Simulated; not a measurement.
# Which axis? Three views of ZnCu₂SnS₄

ZnCu₂SnS₄ (space group I4̄, No. 82), a = 5.414 Å and c = 10.822 Å. This is the relaxed structure, by r²SCAN.

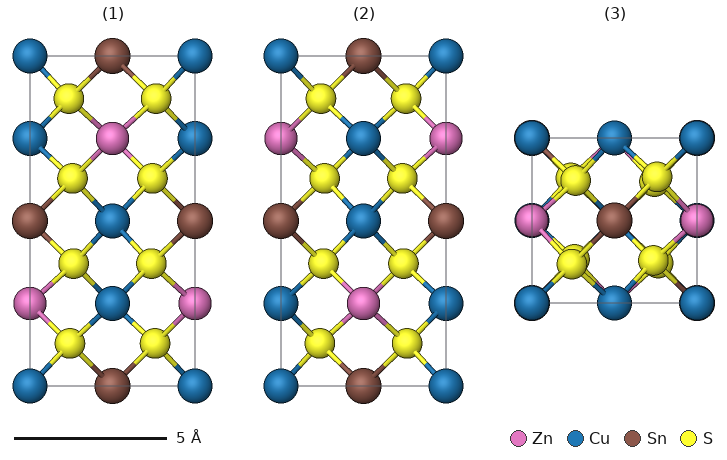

**Which panel looks down c?** Panel (3). Down c the outline of a tetragonal cell is a square, 5.41 Å on a side. The other two show rectangles of 5.41 by 10.82 Å.

Atoms that lie behind one another merge in such a view: the 31 balls drawn show at 23 places down a, 23 places down b and 17 places down c.

Measured cost: 9 s on 1 × NVIDIA GB200 (shared by up to 2 runs) with 16 threads of Arm Neoverse V2, shared host (cell relaxation, r2SCAN, ZnCu2SnS4, 8 atoms, k-mesh 8×8×8, cutoff 500 eV).
